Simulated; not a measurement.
# Phonon branches of KF

Carobbiite (KF, space group Fm3̄m, No. 225), with a = 5.162 Å. Frequencies computed with LDA from force constants that density-functional perturbation theory gave on 4 × 4 × 4 wavevectors, at the computed lattice constants. The density of states beside it is slightly smoothed.

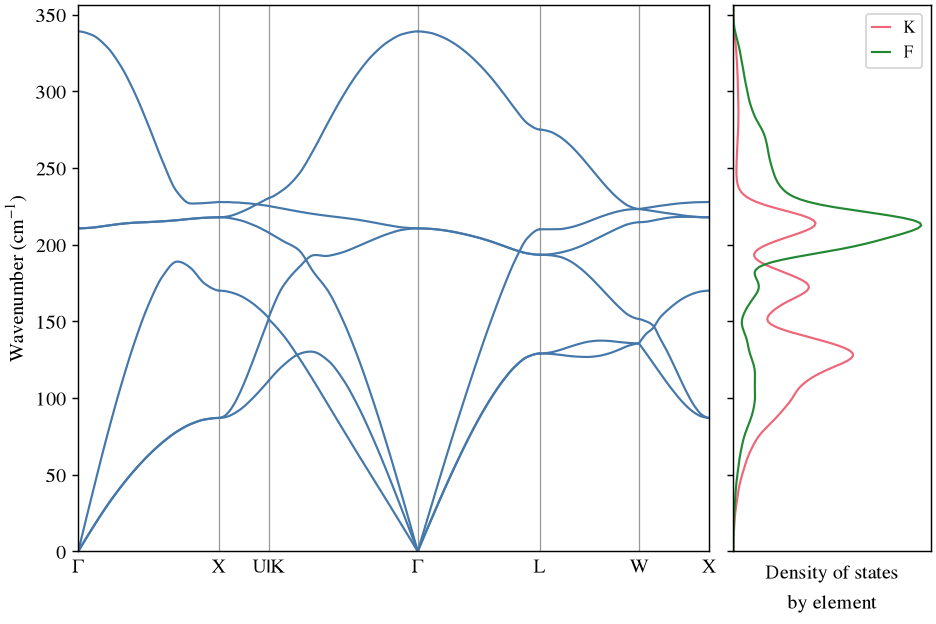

## Read from the plot

1. How many atoms does the primitive cell hold, judging by the number of branches?
2. What is the highest frequency on the path, in cm⁻¹ and in meV?
3. What do the slopes of the acoustic branches at Γ tell?
4. Which of the acoustic branches coincide along a line from Γ?

## Answers

1. Two: there are 6 branches, three for each atom.
2. 339 cm⁻¹, which is 42.0 meV.
3. The slopes of the acoustic branches next to Γ give speeds of sound towards X of 2.3 km/s for the two transverse waves and 5.8 km/s for the longitudinal one.
4. Along Γ–X, for example, the two lowest branches coincide: they are the transverse acoustic pair, which reaches 87.0 cm⁻¹ at X.

In the lowest 30 % of the frequency range K has 71 % of the density of states, in the highest quarter F has 82 %. The LO–TO splitting is included. It puts the highest mode at Γ, approached from X, at 339 cm⁻¹; without it all modes there would lie at 211 cm⁻¹ or below.

Run time: 37 s on 4 threads of Arm Neoverse V2, shared host (DFPT phonons, LDA, KF, 2 atoms, k-mesh 8×8×8, cutoff 420 eV, q-mesh 4×4×4).
